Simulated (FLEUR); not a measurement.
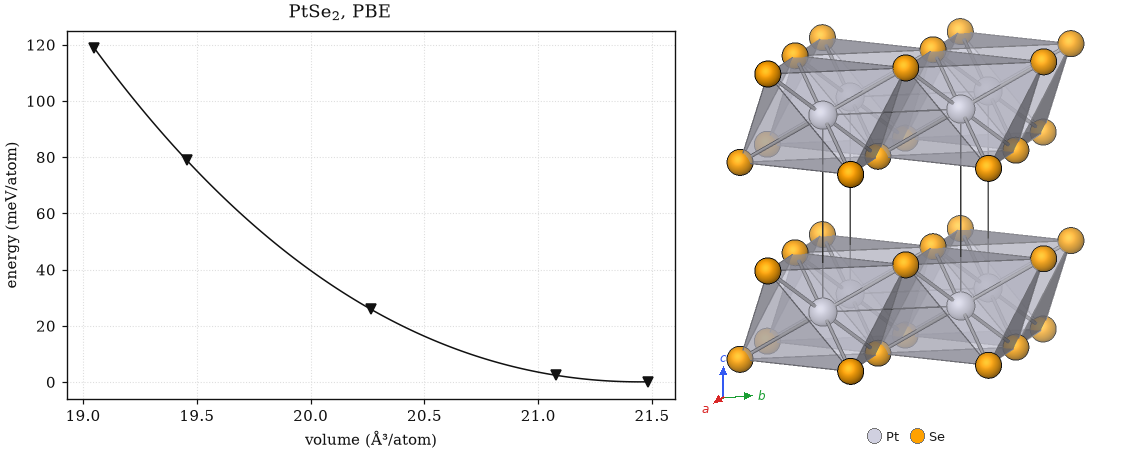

Caption: Energy against volume for PtSe₂, space group P-3m1 (No. 164). The conventional cell is drawn beside the plot.

A third-order Birch–Murnaghan fit gives V0 = 21.45 Å³/atom, B0 = 115 GPa and B′ = 4.4. The energy falls from 119 meV/atom at volume 19.05 Å³/atom to 0 meV/atom at 21.48 Å³/atom.

Computed with FLEUR MaX-R8.1 (later development tree): all-electron LAPW DFT, no spin polarisation; energies at scaled volumes of the given cell, shape and fractions fixed, counted from the fit's minimum, third-order Birch-Murnaghan fit. Level: PBE.

k mesh 8×8×5; occupations Fermi–Dirac; smearing width 0.05 eV; potentials all electron; program settings basis FLAPW, kmax 5 1/bohr.

Cell as given: a = 3.724 Å, b = 3.724 Å, c = 5.062 Å, α = 90.00°, β = 90.00°, γ = 120.00°; 3 atoms.

Note: the fit and the printed pressures don't fully agree, or the minimum lies near the end of the range; spin-orbit coupling left out, heavy elements; shape and atomic fractions are frozen while scaling, which makes layered, chain and framework solids too stiff.
